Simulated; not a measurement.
## TiTe2 (P-3m1): electron–phonon coupling and resistivity

Question: is the lattice of TiTe2 (P-3m1) stable, and if so, what are its coupling constant and resistivity?

Main program and level: unnamed code; DFT PBE, scalar-relativistic, plane waves, PAW; PAW set soft_1.

**1. Set-up**

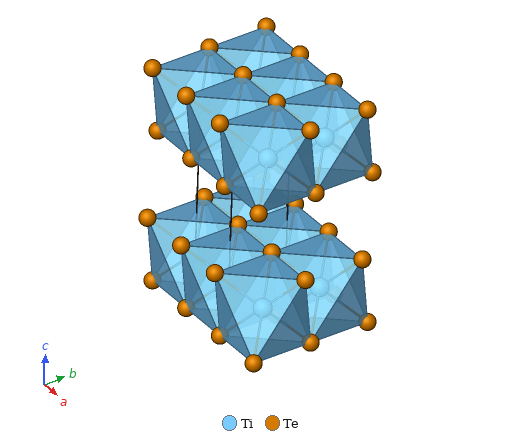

The cell as given, slightly off an axis (titanium blue, tellurium orange). 2×1×1 cells are drawn. Some periodic images of atoms are drawn too.

**2. Relaxing cell and atoms**

Lattice constant and positions set the bands and the force constants, so the cell is relaxed first.

input.yaml

```yaml
crystal:
  lattice:
    - [3.777, 0.0, 0.0]
    - [-1.8885, 3.2709779501, 0.0]
    - [0.0, 0.0, 6.498]
  atoms:
    - { symbol: Ti, position: [0.0, 0.0, 0.0] }
    - { symbol: Te, position: [0.6666666667, 0.3333333333, 0.2628] }
    - { symbol: Te, position: [0.3333333333, 0.6666666667, 0.7372] }
kpoints:
  mp_grid: { grid: [9, 9, 6] }
hamiltonian:
  xc: pbe
  pseudopotentials: { kind: paw, paw: { folder: soft_1 } }
scf:
  occupations: { method: gaussian, width: 0.1 }
output:
  forces: true
  stress: true
  eigenvalues: true
relax:
  adjacent_minimum: "off"
  f_tol: 0.005
  max_steps: 80
  cell: { stress_tol: 0.05 }
```

Started as:

```console
> dft run input.yaml --threads 4 --pin off --max-ram 12288MiB --backend cpu --events-out ev --progress --plain --runs-dir out
```

Numbers of over 12 decimals in the logs are rounded to 6 here.

The log of the run:

```text
Engine: dft, aarch64-unknown-linux-gnu
Pseudopotentials: kind: paw
Pseudopotential: Ti, paw, valence charge 12, recommended cutoff 420 eV (normal), soft_1/Ti.paw
Pseudopotential: Te, paw, valence charge 16, recommended cutoff 420 eV (normal), soft_1/Te.paw
Functional definition: PBE
  parameter kappa = 0.804
  parameter beta = 0.066725
  exchange = pbe_x(kappa = kappa, mu = beta*pi^2/3)
  correlation = pbe_c(beta = beta)
Crystal: 3 atoms, lattice volume = 80.279 Å³
Basis set: ecut = 420 eV, 1581 PW (Γ), exchange–correlation on 54×54×90 points (8 copies of the dense FFT grid, shifted against one another)
Bands: 27, of which v1, the nominal top of the filled ones, is band 22 counted from 1 (21 counted from 0)
Symmetry: 12 space group operations
Space group: P-3m1 (ITA 164), of the structure as read, at distance tolerance 4.3e-5 Å
k-points: 62 of 486
Non-local potential: Ti, projectors of the file, l = 0: 3, l = 1: 2, l = 2: 3, l = 3: 1
Non-local potential: Te, projectors of the file, l = 0: 2, l = 1: 2, l = 2: 2, l = 3: 1
PAW form: soft (Blöchl's): semilocal exchange-correlation on the pseudo side does not see the compensation charge
PAW one-centre angular grid: Ti, 590 points (default); XC on 64 Gauss nodes
PAW one-centre angular grid: Te, 590 points (default); XC on 64 Gauss nodes
Initial density: superposition of atomic densities (chi_scale 0.1, normalization cell, long waves kept (reshape's long-wave potential 0.05 eV rms))
Initial wavefunctions: pseudopotential atomic-orbital guess
Functional: x = pbe(κ = 0.804, μ = 0.219515), c = pbe(β = 0.066725)
SCF iter   1: F=—  HF=-16464.847294 eV  |F-HF|=—  |Δ(HF+E_count)|=         —  Δρ=1.33e-1  dr2=4.11e1  ethr=3.10e-3  ⟨swp⟩=6.0  Hψ=7196  notcnv=0
preconditioner: auto → Kerker (q_TF=auto, 2.468 Å⁻¹)  [metal: Δε(μ)=0.005 eV  Ē_g=5.541 eV  σ=0.100 eV  W_gap=0.03  n_scr=22 (ndim 8)  ℏωp=16.6 eV  f_vac=0.003  D(μ)=2.78/eV (n_scr^D=22)]
SCF iter   2: F=—  HF=-16463.057190 eV  |F-HF|=—  |Δ(HF+E_count)|=    1.79e0  Δρ=7.19e-2  dr2=1.44e1  ethr=3.10e-3  ⟨swp⟩=2.9  Hψ=2520  notcnv=0  defer=16
SCF iter   3: F=—  HF=-16461.933457 eV  |F-HF|=—  |Δ(HF+E_count)|=    1.12e0  Δρ=1.67e-2  dr2=8.29e-1  ethr=3.10e-3  ⟨swp⟩=3.0  Hψ=2442  notcnv=0  defer=16
SCF iter   4: F=—  HF=-16461.868140 eV  |F-HF|=—  |Δ(HF+E_count)|=   6.53e-2  Δρ=4.02e-3  dr2=3.12e-2  ethr=1.88e-3  ⟨swp⟩=2.2  Hψ=2305  notcnv=0  defer=20
SCF iter   5: F=—  HF=-16461.869122 eV  |F-HF|=—  |Δ(HF+E_count)|=   9.82e-4  Δρ=1.68e-3  dr2=4.02e-3  ethr=7.10e-5  ⟨swp⟩=2.0  Hψ=2016  notcnv=0  defer=20
SCF iter   6: F=—  HF=-16461.869858 eV  |F-HF|=—  |Δ(HF+E_count)|=   7.36e-4  Δρ=8.41e-4  dr2=8.04e-4  ethr=9.13e-6  ⟨swp⟩=2.0  Hψ=2137  notcnv=0  defer=20
SCF iter   7: F=—  HF=-16461.869918 eV  |F-HF|=—  |Δ(HF+E_count)|=   5.96e-5  Δρ=4.47e-4  dr2=2.57e-4  ethr=1.83e-6  ⟨swp⟩=2.8  Hψ=2854  notcnv=0  defer=20
SCF iter   8: F=—  HF=-16461.869918 eV  |F-HF|=—  |Δ(HF+E_count)|=   4.44e-7  Δρ=1.57e-4  dr2=3.36e-5  ethr=5.85e-7  ⟨swp⟩=2.4  Hψ=2109  notcnv=0  defer=20
SCF iter   9: F=—  HF=-16461.869923 eV  |F-HF|=—  |Δ(HF+E_count)|=   5.09e-6  Δρ=2.56e-5  dr2=5.12e-7  ethr=7.63e-8  ⟨swp⟩=2.1  Hψ=2134  notcnv=0  defer=20
SCF iter  10: F=-16461.869923 eV  HF=-16461.869923 eV  |F-HF|=1.47e-9  |Δ(HF+E_count)|=   1.95e-7  Δρ=7.95e-6  dr2=5.71e-8  ethr=2.27e-10  ⟨swp⟩=8.6  Hψ=8507  notcnv=0
SCF 1 converged in 10 iterations: F = -16461.869923 eV  dr2 = 5.71e-8
  greatest PAW one-centre occupation: 0.999 electrons in one spin orbital (limit 2), on the Ti atom at site 0 (counted from 0), in its partial waves of l = 0
relax step   1: F+E_penalty+E_count = -16461.86992324 eV  Δ(F+E_penalty+E_count) = +0.000e0 eV  max|allowed force component| = 2.691e-2 eV/Å  Δτ_max = 0.0000 Å  P = +0.927 GPa  Ω = 80.279 Å³  (10 SCF iters, dr2 threshold 1.00e-7 eV, accepted)
Crystal: 3 atoms, lattice volume = 84.613 Å³
Basis set: ecut = 420 eV, 1643 PW (Γ), exchange–correlation on 54×54×90 points (8 copies of the dense FFT grid, shifted against one another)
Initial density: handed on by an earlier stage of this run
Initial wavefunctions: those handed on with the density
iter 1 solved again at ethr=3.72e-4 eV; its pass at ethr=3.10e-3 eV (dr2=1.64e-1 eV) is discarded
SCF iter   1: F=—  HF=-16461.897713 eV  |F-HF|=—  |Δ(HF+E_count)|=         —  Δρ=7.62e-3  dr2=1.73e-1  ethr=3.72e-4  ⟨swp⟩=1.0  Hψ=9104  notcnv=0
preconditioner: auto → LDOS  [metal: Δε(μ)=0.014 eV  Ē_g=6.219 eV  σ=0.100 eV  W_gap=0.08  n_scr=22 (ndim 8)  ℏωp=16.1 eV  f_vac=0.026  D(μ)=1.56/eV (n_scr^D=2)  β→1.0]
SCF iter   2: F=—  HF=-16461.911173 eV  |F-HF|=—  |Δ(HF+E_count)|=   1.35e-2  Δρ=9.68e-3  dr2=2.95e-1  ethr=3.72e-4  ⟨swp⟩=3.6  Hψ=3484  notcnv=0
SCF iter   3: F=—  HF=-16461.880389 eV  |F-HF|=—  |Δ(HF+E_count)|=   3.08e-2  Δρ=2.39e-3  dr2=1.70e-2  ethr=3.72e-4  ⟨swp⟩=2.0  Hψ=2339  notcnv=0  defer=1
SCF iter   4: F=—  HF=-16461.878614 eV  |F-HF|=—  |Δ(HF+E_count)|=   1.78e-3  Δρ=1.73e-4  dr2=1.96e-5  ethr=3.86e-5  ⟨swp⟩=1.8  Hψ=2053  notcnv=0  defer=1
SCF iter   5: F=—  HF=-16461.878708 eV  |F-HF|=—  |Δ(HF+E_count)|=   9.42e-5  Δρ=4.60e-5  dr2=1.10e-6  ethr=4.46e-8  ⟨swp⟩=2.4  Hψ=3037  notcnv=0  defer=1
SCF iter   6: F=-16461.878708 eV  HF=-16461.878708 eV  |F-HF|=1.72e-7  |Δ(HF+E_count)|=   5.26e-8  Δρ=1.61e-5  dr2=2.24e-7  ethr=6.82e-10  ⟨swp⟩=7.8  Hψ=8096  notcnv=0
SCF 2 converged in 6 iterations: F = -16461.878708 eV  dr2 = 2.24e-7
relax step   2: F+E_penalty+E_count = -16461.87870755 eV  Δ(F+E_penalty+E_count) = -8.784e-3 eV  max|allowed force component| = 9.699e-2 eV/Å  Δτ_max = 0.0690 Å  P = -0.034 GPa  Ω = 84.613 Å³  energy of the carried Pulay correction = -8.127e-4 eV  (6 SCF iters, dr2 threshold 3.00e-7 eV, accepted)
Crystal: 3 atoms, lattice volume = 84.253 Å³
Basis set: ecut = 420 eV, 1619 PW (Γ), exchange–correlation on 54×54×90 points (8 copies of the dense FFT grid, shifted against one another)
iter 1 solved again at ethr=4.10e-6 eV; its pass at ethr=3.10e-3 eV (dr2=1.80e-3 eV) is discarded
SCF iter   1: F=—  HF=-16461.881623 eV  |F-HF|=—  |Δ(HF+E_count)|=         —  Δρ=1.27e-3  dr2=2.28e-3  ethr=4.10e-6  ⟨swp⟩=2.0  Hψ=10254  notcnv=0
preconditioner: auto → LDOS  [metal: Δε(μ)=0.027 eV  Ē_g=6.133 eV  σ=0.100 eV  W_gap=0.15  n_scr=22 (ndim 8)  ℏωp=16.2 eV  f_vac=0.023  D(μ)=1.76/eV (n_scr^D=10)  β→1.0]
SCF iter   2: F=—  HF=-16461.881852 eV  |F-HF|=—  |Δ(HF+E_count)|=   2.29e-4  Δρ=8.36e-4  dr2=2.52e-3  ethr=4.10e-6  ⟨swp⟩=3.0  Hψ=3155  notcnv=0
SCF iter   3: F=—  HF=-16461.881551 eV  |F-HF|=—  |Δ(HF+E_count)|=   3.02e-4  Δρ=1.88e-4  dr2=8.81e-5  ethr=4.10e-6  ⟨swp⟩=2.0  Hψ=2093  notcnv=0
SCF iter   4: F=—  HF=-16461.881620 eV  |F-HF|=—  |Δ(HF+E_count)|=   6.93e-5  Δρ=5.09e-5  dr2=2.87e-6  ethr=2.00e-7  ⟨swp⟩=3.0  Hψ=3009  notcnv=0
SCF iter   5: F=-16461.881620 eV  HF=-16461.881620 eV  |F-HF|=2.06e-8  |Δ(HF+E_count)|=   5.52e-8  Δρ=1.15e-5  dr2=9.29e-8  ethr=6.82e-10  ⟨swp⟩=4.2  Hψ=8504  notcnv=0
SCF 3 converged in 5 iterations: F = -16461.881620 eV  dr2 = 9.29e-8
relax step   3: F+E_penalty+E_count = -16461.88162019 eV  Δ(F+E_penalty+E_count) = -2.913e-3 eV  max|allowed force component| = 1.182e-1 eV/Å  Δτ_max = 0.0229 Å  P = -0.614 GPa  Ω = 84.253 Å³  energy of the carried Pulay correction = -7.478e-4 eV  (5 SCF iters, dr2 threshold 3.00e-7 eV, accepted)
[...]
relax step   4: F+E_penalty+E_count = -16461.88377818 eV  Δ(F+E_penalty+E_count) = -2.158e-3 eV  max|allowed force component| = 1.792e-2 eV/Å  Δτ_max = 0.0099 Å  P = -0.103 GPa  Ω = 83.991 Å³  energy of the carried Pulay correction = -7.003e-4 eV  (5 SCF iters, dr2 threshold 3.00e-7 eV, accepted)
[...]
relax step   5: F+E_penalty+E_count = -16461.88409739 eV  Δ(F+E_penalty+E_count) = -3.192e-4 eV  max|allowed force component| = 6.783e-4 eV/Å  Δτ_max = 0.0082 Å  P = +0.014 GPa  Ω = 84.202 Å³  energy of the carried Pulay correction = -7.386e-4 eV  (5 SCF iters, dr2 threshold 5.68e-8 eV, accepted)
[...]
relax step   6: F+E_penalty+E_count = -16461.88411745 eV  Δ(F+E_penalty+E_count) = -2.006e-5 eV  max|allowed force component| = 1.766e-3 eV/Å  Δτ_max = 0.0038 Å  P = +0.019 GPa  Ω = 84.374 Å³  energy of the carried Pulay correction = -7.696e-4 eV  (7 SCF iters, accepted)
[...]
relax step   7: F+E_penalty+E_count = -16461.88410600 eV  Δ(F+E_penalty+E_count) = +1.145e-5 eV  max|allowed force component| = 6.742e-4 eV/Å  Δτ_max = 0.0033 Å  P = +0.007 GPa  Ω = 84.548 Å³  energy of the carried Pulay correction = -8.009e-4 eV  (7 SCF iters, accepted)
[...]
relax step   8: F+E_penalty+E_count = -16461.88409078 eV  Δ(F+E_penalty+E_count) = +1.523e-5 eV  max|allowed force component| = 4.266e-5 eV/Å  Δτ_max = 0.0021 Å  P = +0.001 GPa  Ω = 84.661 Å³  energy of the carried Pulay correction = -8.213e-4 eV  (7 SCF iters, accepted)
Basis set: ecut = 420 eV, 1643 PW (Γ), exchange–correlation on 54×54×96 points (8 copies of the dense FFT grid, shifted against one another)
Initial wavefunctions: pseudopotential atomic-orbital guess (no wavefunctions were taken with the density)
iter 1 solved again at ethr=5.20e-7 eV; its pass at ethr=3.10e-3 eV (dr2=2.29e-4 eV) is discarded
SCF iter   1: F=—  HF=-16461.884541 eV  |F-HF|=—  |Δ(HF+E_count)|=         —  Δρ=1.46e-4  dr2=1.47e-6  ethr=5.20e-7  ⟨swp⟩=3.0  Hψ=11570  notcnv=0
preconditioner: auto → LDOS  [metal: Δε(μ)=0.016 eV  Ē_g=6.179 eV  σ=0.100 eV  W_gap=0.09  n_scr=22 (ndim 8)  ℏωp=16.1 eV  f_vac=0.028  D(μ)=1.79/eV (n_scr^D=10)  β→1.0]
SCF iter   2: F=—  HF=-16461.884737 eV  |F-HF|=—  |Δ(HF+E_count)|=   1.96e-4  Δρ=3.42e-5  dr2=1.02e-6  ethr=3.35e-9  ⟨swp⟩=2.0  Hψ=3043  notcnv=0
SCF iter   3: F=—  HF=-16461.884736 eV  |F-HF|=—  |Δ(HF+E_count)|=   9.57e-7  Δρ=1.05e-5  dr2=1.04e-7  ethr=2.31e-9  ⟨swp⟩=2.0  Hψ=2978  notcnv=0
SCF iter   4: F=—  HF=-16461.884736 eV  |F-HF|=—  |Δ(HF+E_count)|=   5.76e-7  Δρ=2.22e-6  dr2=4.43e-9  ethr=2.36e-10  ⟨swp⟩=3.0  Hψ=2656  notcnv=0
SCF iter   5: F=—  HF=-16461.884736 eV  |F-HF|=—  |Δ(HF+E_count)|=   1.85e-8  Δρ=5.47e-7  dr2=1.54e-10  ethr=1.01e-11  ⟨swp⟩=2.1  Hψ=2975  notcnv=0
SCF iter   6: F=-16461.884736 eV  HF=-16461.884736 eV  |F-HF|=7.28e-12  |Δ(HF+E_count)|=  4.91e-10  Δρ=1.61e-7  dr2=2.12e-11  ethr=1.00e-12  ⟨swp⟩=6.9  Hψ=8021  notcnv=0
SCF 9 converged in 6 iterations: F = -16461.884736 eV  dr2 = 2.12e-11
relax step   9: F+E_penalty+E_count = -16461.88473622 eV  Δ(F+E_penalty+E_count) = -6.454e-4 eV  max|allowed force component| = 4.595e-5 eV/Å  Δτ_max = 0.0000 Å  P = -0.006 GPa  Ω = 84.661 Å³  stress off target by 7.25e-3 GPa  SCF on the basis re-selected at this cell (its energy is not comparable with the rows above)  (6 SCF iters)
basis re-selected at this cell: Δ(F+E_penalty+E_count) = -6.454e-4 eV, ΔP = -0.007 GPa vs the last step (what re-selecting the basis moved, of the pressure what is left beyond the Pulay correction that the steps carried, after the strain that the cell walked since its last selection, with what the two solves' SCF thresholds leave and, on support functions, any second-order correction that the steps lacked; it is no measure of the basis error at this ecutwfc). The dense FFT grid was sized anew with the basis: this SCF ran on 27×27×48 points, the steps before it on 27×27×45, so part of this shift can come from that change (see relax.cell in the input reference). [rest of the remark cut]
SCF converged after 6 iterations
Free energy (F): -16461.884736 eV
Harris-Foulkes:  -16461.884736 eV  (|F-HF|=7.28e-12)
Internal energy: -16461.875769 eV  (E = F + TS)
E sigma→0 (E₀):  -16461.880253 eV
Entropy (-TS):   -0.008967 eV (-2.989 meV/atom)
Fermi energy:    9.425888 eV
--- Per-component energies (eV) ---
  E_band       = -702.971176
  E_kinetic    = 623.397444
  E_local      = -4531.983992  (includes V_loc(G=0)·N_el)
  E_nonlocal   = 193.186366
  E_hartree    = 2164.073472
  E_xc         = -360.436577
  E_vxc        = -348.511596  (∫ρ·V_xc dr)
  E_paw        = -10385.552615  (= ΣΔE_a)
  E_vpaw       = -967.206472  (= ΣTr[D̂ρ^β])
  E_aug_tail   = 0.000106  (compensation charges beyond the density's cutoff)
  E_ewald      = -4164.559974
  E_smearing   = -0.008967  (= −TS)
  E_closure    = 0.000000  (closes the sum)
  Σ components = -16461.884736   (vs F -16461.884736, Δ=0.00e0)
--- Forces (eV/Å), atoms counted from 1 ---
  atom   1  Ti     0.00000000     0.00000000     0.00000000
  atom   2  Te    -0.00000000     0.00000000    -0.00004595
  atom   3  Te     0.00000000    -0.00000000     0.00004595
  max |Σ_I F_I| component: 1.39e-17 eV/Å
--- Stress (GPa, compression-positive) ---
       -0.005095      -0.000000       0.000000
       -0.000000      -0.005095       0.000000
        0.000000       0.000000      -0.007245
  P = ⅓ Tr σ = -0.0058 GPa (-0.058 kbar)
--- Band table (eV; the first three rows and the last of 62) ---
  k-point 0: bands = [... 18 lower, 7.8764, 9.4414, 9.7444, 9.8425, 9.8425, 10.5420, 10.5420, 12.6011, ... 1 higher]
  k-point 1: bands = [... 18 lower, 7.8849, 8.7155, 9.8412, 9.8412, 10.0856, 10.4972, 10.4972, 12.6627, ... 1 higher]
  k-point 2: bands = [... 18 lower, 7.9025, 7.9025, 9.8387, 9.8387, 10.2655, 10.4123, 10.4123, 12.7828, ... 1 higher]
  k-point 61: bands = [... 18 lower, 5.7058, 6.4357, 7.6368, 7.6368, 10.4555, 10.4609, 10.4609, 12.2249, ... 1 higher]
--- Relaxed structure (8 steps of the walk, 8 accepted, 1 SCFs on fresh bases) ---
  F+E_penalty+E_count = -16461.88473622 eV   max|allowed force component| = 4.595e-5 eV/Å   (the final SCF, on the basis selected at the relaxed cell)
  cell:  # Å, volume = 84.6615 Å³
    - [3.768285, 0, 2.7677396142437627e-17]
    - [-1.884142, 3.263430, -1.3838698071218817e-17]
    - [4.7616552855014545e-17, 0, 6.884425]
  atoms:
    - { symbol: Ti, position: [0, 0, 0] }
    - { symbol: Te, position: [0.666667, 0.333333, 0.251501] }
    - { symbol: Te, position: [0.333333, 0.666667, 0.748499] }
```

Elapsed: 19 s, on 4 threads of Arm Neoverse V1, shared host; peak memory 0.47 GiB; 72 s of CPU time.

Relaxation path:

```csv
step,energy less that of the first step (eV),largest force component (eV/Å),pressure (GPa),volume (Å³)
1,0.0000,0.0269,0.93,80.28
2,-0.0088,0.0970,-0.03,84.61
3,-0.0117,0.1182,-0.61,84.25
4,-0.0139,0.0179,-0.10,83.99
5,-0.0142,0.0007,0.01,84.20
6,-0.0142,0.0018,0.02,84.37
7,-0.0142,0.0007,0.01,84.55
8,-0.0142,0.0000,0.00,84.66
9*,-0.0148,0.0000,-0.01,84.66
```

Relaxation steps marked * repeat the geometry before them on a plane-wave basis chosen anew for their cell, so energy and pressure can jump there.

Forces are held to the 12 operations that the run works with; a distortion that breaks them can't arise in this run.

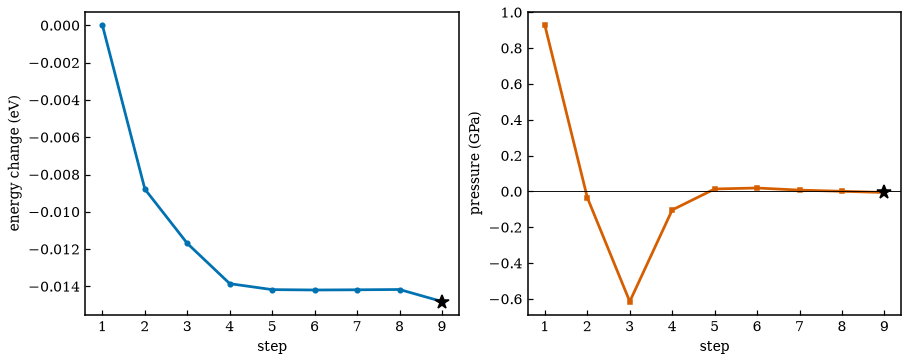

Energy and pressure along the relaxation. Stars mark steps on a basis chosen anew.

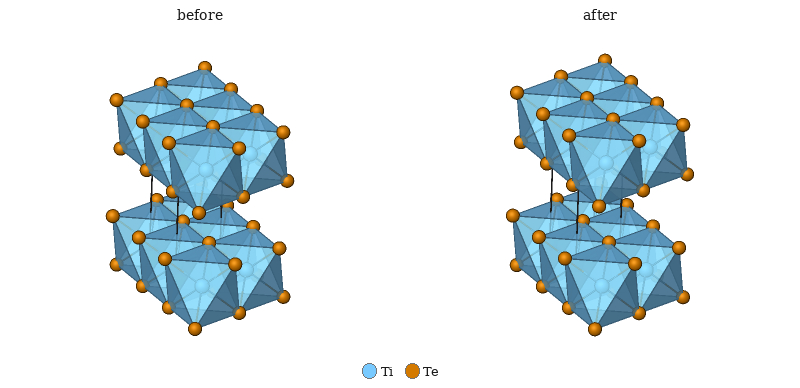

The structure before and after the relaxation, drawn at the same scale.

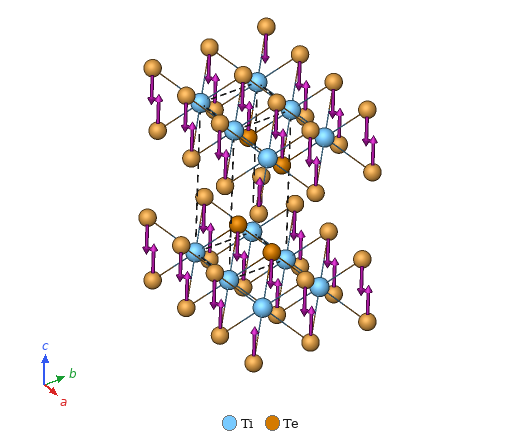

Displacements in the relaxation, exaggerated, measured against the changing cell; the longest in the cell stands for 0.08 Å. 2×1×1 cells are drawn. Some periodic images of atoms are drawn too.

```csv
"conventional cell, symmetrised",before,after,change
a (Å),3.777,3.768,-0.2 %
b (Å),3.777,3.768,-0.2 %
c (Å),6.498,6.884,+5.9 %
volume (Å³/atom),26.76,28.22,+5.5 %
```

The atoms that moved most (Å, as changes of fractional coordinates times the final cell):

```csv
atom,dx,dy,dz,length
Te3,0.000,0.000,0.078,0.078
Te2,0.000,0.000,-0.078,0.078
```

The relaxed structure:

```xyz
3
Lattice="3.7683 0.0000 0.0000 -1.8841 3.2634 0.0000 0.0000 0.0000 6.8844" Properties=species:S:1:pos:R:3 pbc="T T T"
Ti    0.0000    0.0000    0.0000
Te    1.8841    1.0878    1.7314
Te    0.0000    2.1756    5.1530
```

This step gave:

| Item | Value |
| --- | --- |
| pressure | -0.005812 GPa |
| volume per atom | 28.22 Å³/atom |
| metallic on mesh | yes |
| gap on the k-mesh | 0 eV |

The largest force is now 4.6e-5 eV/Å and the largest stress component 0.0072 GPa.

(Continued in part 2 of 5.)

[Logs are printed without paths, hosts, clocks, repeated set-up lines and the standing remarks that a program may print on its own settings, such as how far it seeks lower states.]

[Hosts, paths, dates, database ids (printed as entryN), source tags and the programs' standing remarks are cut or masked in the printed files.]
